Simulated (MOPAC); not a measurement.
# C6H4F2 (1,2-difluorobenzene) at RM1

Aim: the adiabatic ionisation energy of C6H4F2 (1,2-difluorobenzene) at RM1, from 2 runs. 

Program for the calculation: MOPAC 23.2.5.

6 further runs of the same task are left out: 6 set aside as unsound or not needed.

**The experiment to reproduce.**

CRC Handbook of Chemistry and Physics quotes, for the gas at 298.15 K: heat of formation -70.2 kcal/mol.

How close the calculation comes is told below.

### 1 The molecule

The species is C6H4F2 (12 atoms), meant as a singlet with charge 0. As SMILES, `Fc1ccccc1F`. All atoms were displaced at random from a relaxed shape. The run starts from this shape.

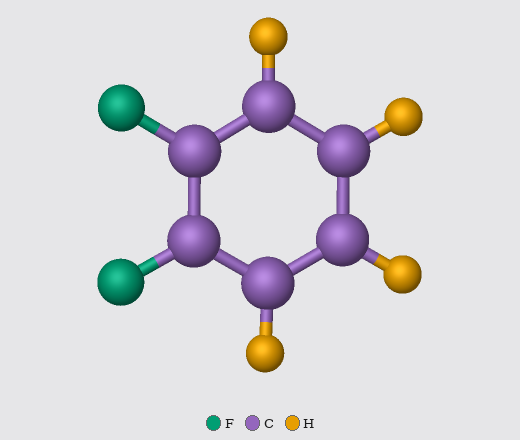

The structure, seen from a chosen angle (fluorine teal, carbon purple, hydrogen amber).

### 2 A structure relaxation at RM1

Input file c6h4f2.mop:

```
GNORM=0.02 DISP CYCLES=300 BONDS MULLIK RM1 THREADS=1 AUX(PRECISION=6)
job C6H4F2
Fc1ccccc1F
F 0.557740 1 -1.288982 1 2.296976 1
C 0.277739 1 -0.625596 1 1.144410 1
C 0.954886 1 0.534436 1 0.859611 1
C 0.681499 1 1.191572 1 -0.333140 1
C -0.271307 1 0.684442 1 -1.205757 1
C -0.928324 1 -0.480805 1 -0.904389 1
C -0.684097 1 -1.136016 1 0.257499 1
F -1.339900 1 -2.243182 1 0.578345 1
H 1.695869 1 0.920878 1 1.557784 1
H 1.213389 1 2.111516 1 -0.586992 1
H -0.477941 1 1.218090 1 -2.149161 1
H -1.680843 1 -0.908828 1 -1.575223 1
```

Launch:

```console
mopac c6h4f2.mop
```

c6h4f2.out:

```text
MOPAC v23.2.5
RM1 CALCULATION RESULTS
[...]
 *  GNORM      - EXIT WHEN GRADIENT NORM DROPS BELOW 0.020
[...]
           Empirical Formula: C6 H4 F2  =    12 atoms
      MOLECULAR POINT GROUP   :   C2v
[...]
 CYCLE:     1 TIME:   0.008 TIME LEFT:  2.00D  GRAD.:   122.849 HEAT: -63.45098
[...]
 CYCLE:    39 TIME:   0.000 TIME LEFT:  2.00D  GRAD.:     0.019 HEAT: -66.45714
[...]
     SCF FIELD WAS ACHIEVED
[...]
                              SUM =        -66.45714 KCAL/MOL = FINAL HEAT OF FORMATION
          TOTAL ENERGY            =      -1782.25870 EV
          ELECTRONIC ENERGY       =      -6132.97236 EV
          CORE-CORE REPULSION     =       4350.71366 EV
          COSMO AREA              =        133.44 SQUARE ANGSTROMS
          COSMO VOLUME            =        124.43 CUBIC ANGSTROMS
          GRADIENT NORM           =          0.01876          =       0.00542 PER ATOM
          IONIZATION POTENTIAL    =          9.645439 EV
          HOMO LUMO ENERGIES (EV) =         -9.645 -0.038
          NO. OF FILLED LEVELS    =         21
          MOLECULAR WEIGHT        =        114.0944         POINT GROUP:  C2v
[...]
                             CARTESIAN COORDINATES
   1    F        0.532048055    -1.282423627     2.291634631
   2    C        0.284505305    -0.635046302     1.163307864
   3    C        0.972166152     0.540158592     0.857662379
   4    C        0.686865536     1.193450205    -0.334194342
   5    C       -0.267301274     0.690707095    -1.212231684
   6    C       -0.958493154    -0.477800479    -0.919803231
   7    C       -0.680561158    -1.144322978     0.274284033
   8    F       -1.320858725    -2.261463292     0.583249739
   9    H        1.722120669     0.934678537     1.549735734
  10    H        1.221622360     2.115632743    -0.582460406
  11    H       -0.478500592     1.219916041    -2.146742551
  12    H       -1.709317664    -0.874613557    -1.609480565
[...]
              NET ATOMIC CHARGES AND DIPOLE CONTRIBUTIONS
  ATOM NO.   TYPE          CHARGE      No. of ELECS.   s-Pop       p-Pop
    1          F          -0.151239        7.1512     1.90852     5.24272
    2          C           0.123492        3.8765     1.15380     2.72271
    3          C          -0.131520        4.1315     1.18049     2.95103
    4          C          -0.091311        4.0913     1.17767     2.91364
    5          C          -0.091303        4.0913     1.17766     2.91364
    6          C          -0.131533        4.1315     1.18046     2.95107
    7          C           0.123517        3.8765     1.15378     2.72270
    8          F          -0.151231        7.1512     1.90851     5.24272
    9          H           0.134438        0.8656     0.86556
   10          H           0.116132        0.8839     0.88387
   11          H           0.116135        0.8839     0.88386
   12          H           0.134423        0.8656     0.86558
 DIPOLE           X         Y         Z       TOTAL
 POINT-CHG.     0.568     2.552    -2.079     3.341
 HYBRID        -0.073    -0.327     0.266     0.428
 SUM            0.495     2.225    -1.813     2.913
[...]
 * JOB ENDED NORMALLY *
[...]
```

Wall time 0.12 s (1 thread of Arm Neoverse V1, shared host).

The path in brief:

```
step  energy from the first frame kept (eV)  largest force (eV/Å)
   0                                 0.0000                3.1553
   2                                -0.1114                0.7461
   4                                -0.1229                0.4542
   6                                -0.1268                0.1864
   8                                -0.1283                0.2504
  10                                -0.1290                0.1614
  12                                -0.1293                0.1457
  14                                -0.1298                0.0570
  16                                -0.1299                0.0339
  18                                -0.1301                0.0380
  20                                -0.1303                0.0345
  22                                -0.1303                0.0120
  24                                -0.1303                0.0076
  26                                -0.1303                0.0072
  28                                -0.1304                0.0052
  30                                -0.1304                0.0022
  32                                -0.1304                0.0011
  34                                -0.1304                0.0007
  36                                -0.1304                0.0006
  38                                -0.1304                0.0005
```

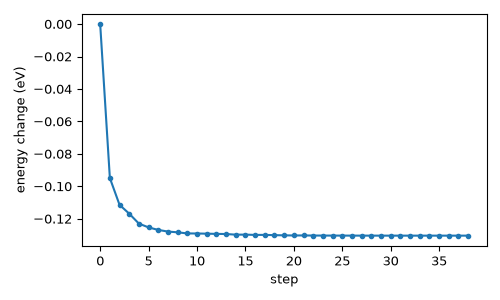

Energy along the run.

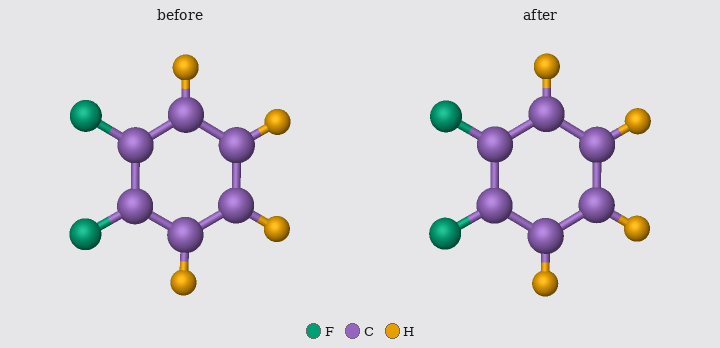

Before and after, at one scale.

After the run. Bond lengths: F1–C2 1.324 Å, C2–C3 1.395 Å, C3–C4 1.389 Å, C4–C5 1.391 Å, C5–C6 1.389 Å, C2–C7 1.408 Å, C6–C7 1.395 Å, C7–F8 1.324 Å, C3–H9 1.094 Å, C4–H10 1.095 Å, C5–H11 1.095 Å, C6–H12 1.094 Å. Some angles: F1–C2–C3 120.4°, F1–C2–C7 119.3°, C3–C2–C7 120.3°, C2–C3–C4 118.9°, C3–C4–C5 120.8°, C4–C5–C6 120.8°, C5–C6–C7 118.9°, C2–C7–C6 120.3°, C2–C7–F8 119.3°, C6–C7–F8 120.4°.

### 3 The doublet cation: a geometry optimisation at RM1

Input file run.mop:

```
RM1 DISP GNORM=0.05 CHARGE=1 CYCLES=300 DOUBLET AUX(PRECISION=9) THREADS=1
RM1 optimise

F      0.532048 +1    -1.282424 +1     2.291635 +1
C      0.284505 +1    -0.635046 +1     1.163308 +1
C      0.972166 +1     0.540159 +1     0.857662 +1
C      0.686866 +1     1.193450 +1    -0.334194 +1
C     -0.267301 +1     0.690707 +1    -1.212232 +1
C     -0.958493 +1    -0.477800 +1    -0.919803 +1
C     -0.680561 +1    -1.144323 +1     0.274284 +1
F     -1.320859 +1    -2.261463 +1     0.583250 +1
H      1.722121 +1     0.934679 +1     1.549736 +1
H      1.221622 +1     2.115633 +1    -0.582460 +1
H     -0.478501 +1     1.219916 +1    -2.146743 +1
H     -1.709318 +1    -0.874614 +1    -1.609481 +1
```

Launch:

```console
mopac run.mop
```

run.out, cut to the lines that bear on the results:

```text
MOPAC v23.2.5
RM1 CALCULATION RESULTS
[...]
 *  GNORM      - EXIT WHEN GRADIENT NORM DROPS BELOW 0.050
[...]
           Empirical Formula: C6 H4 F2  =    12 atoms
      MOLECULAR POINT GROUP   :   C2v
[...]
 CYCLE:     1 TIME:   0.008 TIME LEFT:  2.00D  GRAD.:   161.592 HEAT:  147.1504
[...]
 CYCLE:    32 TIME:   0.008 TIME LEFT:  2.00D  GRAD.:     0.049 HEAT:  142.5281
[...]
     SCF FIELD WAS ACHIEVED
[...]
                              SUM =        142.52812 KCAL/MOL = FINAL HEAT OF FORMATION
          TOTAL ENERGY            =      -1773.19625 EV
          ELECTRONIC ENERGY       =      -6106.34394 EV
          CORE-CORE REPULSION     =       4333.14770 EV
          COSMO AREA              =        134.63 SQUARE ANGSTROMS
          COSMO VOLUME            =        125.61 CUBIC ANGSTROMS
          GRADIENT NORM           =          0.04873          =       0.01407 PER ATOM
          IONIZATION POTENTIAL    =         15.863849 EV
          ALPHA SOMO LUMO (EV)    =        -15.864 -6.844
          BETA  SOMO LUMO (EV)    =        -16.105 -8.464
          NO. OF ALPHA ELECTRONS  =         21
          NO. OF BETA  ELECTRONS  =         20
          MOLECULAR WEIGHT        =        114.0944         POINT GROUP:  C2v
[...]
                             CARTESIAN COORDINATES
[...]
              NET ATOMIC CHARGES AND DIPOLE CONTRIBUTIONS
  ATOM NO.   TYPE          CHARGE      No. of ELECS.   s-Pop       p-Pop
    1          F          -0.052221        7.0522     1.90434     5.14788
    2          C           0.299753        3.7002     1.18863     2.51161
    3          C          -0.193288        4.1933     1.19569     2.99760
    4          C           0.060617        3.9394     1.20914     2.73024
    5          C           0.060884        3.9391     1.20915     2.72996
    6          C          -0.193444        4.1934     1.19565     2.99779
    7          C           0.299748        3.7003     1.18857     2.51168
    8          F          -0.052248        7.0522     1.90434     5.14791
    9          H           0.206487        0.7935     0.79351
   10          H           0.178630        0.8214     0.82137
   11          H           0.178615        0.8214     0.82139
   12          H           0.206467        0.7935     0.79353
 DIPOLE           X         Y         Z       TOTAL
[...]
                    (S**2)  =    0.829724
[...]
 * JOB ENDED NORMALLY *
[...]
```

Run time: 0.16 s. Hardware: 1 thread of Arm Neoverse V1, shared host.

Step by step:

```
step  energy from the first frame kept (eV)  largest force (eV/Å)
   0                                 0.0000                3.9712
   2                                -0.1771                0.7851
   4                                -0.1905                0.8857
   6                                -0.1986                0.1735
   8                                -0.1998                0.0966
  10                                -0.2002                0.0687
  12                                -0.2001                0.1052
  14                                -0.2004                0.0304
  16                                -0.2004                0.0192
  18                                -0.2004                0.0110
  20                                -0.2004                0.0045
  22                                -0.2004                0.0061
  24                                -0.2004                0.0055
  26                                -0.2004                0.0017
  28                                -0.2004                0.0013
  30                                -0.2004                0.0016
  31                                -0.2004                0.0013
```

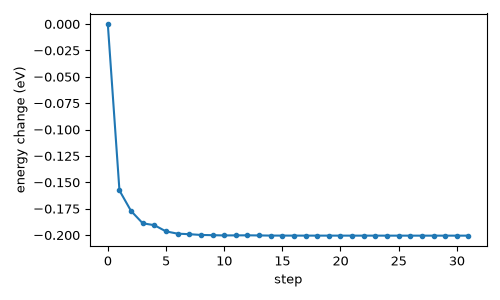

Energy along the run.

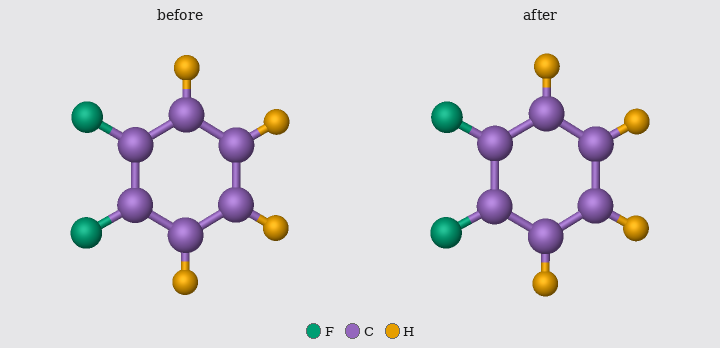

Before and after, at one scale.

After the run. Bond lengths: F1–C2 1.301 Å, C2–C3 1.406 Å, C3–C4 1.377 Å, C4–C5 1.438 Å, C5–C6 1.377 Å, C2–C7 1.470 Å, C6–C7 1.406 Å, C7–F8 1.301 Å, C3–H9 1.103 Å, C4–H10 1.103 Å, C5–H11 1.103 Å, C6–H12 1.103 Å. Some angles: F1–C2–C3 122.0°, F1–C2–C7 118.2°, C3–C2–C7 119.8°, C2–C3–C4 119.0°, C3–C4–C5 121.2°, C4–C5–C6 121.2°, C5–C6–C7 119.0°, C2–C7–C6 119.8°, C2–C7–F8 118.2°, C6–C7–F8 122.1°.

### 4 Results

At RM1:

| quantity | value |
| --- | --- |
| run 1, RM1: total energy at the end | -65.49680 Eh |
| run 1, RM1: dipole moment | 2.91 D |
| run 1, RM1: HOMO energy | -9.64 eV |
| run 1, RM1: LUMO energy | -0.04 eV |
| run 1, RM1: HOMO–LUMO gap | 9.61 eV |
| run 1, RM1: heat of formation | -66.5 kcal/mol |
| doublet cation: total energy at the end | -65.16376 Eh |
| doublet cation: HOMO energy (over α and β) | -15.86 eV |
| doublet cation: LUMO energy (over α and β) | -8.46 eV |
| doublet cation: heat of formation | 142.5 kcal/mol |
| doublet cation: ⟨S²⟩ | 0.830 |
| adiabatic ionisation energy (to the doublet cation, no zero-point term) | 9.062 eV |

In words: The adiabatic ionisation energy (to the doublet cation, no zero-point term) is 9.06 eV (874 kJ/mol). The optimisation (run 1, RM1) took 38 steps and changed the energy by -0.130 eV. Mulliken charges (run 1, RM1) run from -0.18 on C6 to +0.19 on H9. The measured heat of formation at 298 K is -70.2 kcal/mol (CRC Handbook of Chemistry and Physics); the method is off by +3.8 kcal/mol. The optimisation (doublet cation) took 31 steps and changed the energy by -0.200 eV.
